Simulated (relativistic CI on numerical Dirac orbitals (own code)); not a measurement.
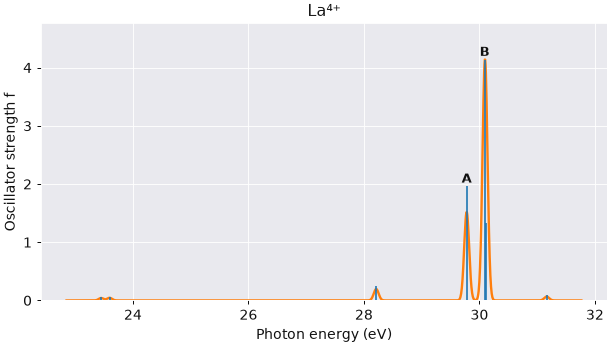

The plot shows absorption lines from the lowest level (oscillator strengths f) for La V (La⁴⁺). The calculation used relativistic configuration interaction, KLI exchange-only orbitals, Breit term, model QED, valence Slater integrals scaled by 0.85, a P86 correlation estimate for each configuration. The envelope is a Gaussian of full width 0.1 eV, scaled to the tallest stick.

Assign the lettered lines.

A: 5s² 5p⁴ 5d ²P₃/₂ ← 5s² 5p⁵ ²P°₃/₂, 29.78 eV, f = 2.0; B: 5s² 5p⁴ 5d ²D₅/₂ ← 5s² 5p⁵ ²P°₃/₂, 30.09 eV, f = 4.1. The strongest, B, lies in the extreme ultraviolet region.

Known limits: configurations can be misplaced by up to about 7 % of their energy; only a limited list of configurations is included, so lower levels can be missing; not all moves of one electron into or out of the f shell are listed, so low levels are missing.

The calculation behind this took 0.22 s on one thread (processor not recorded).
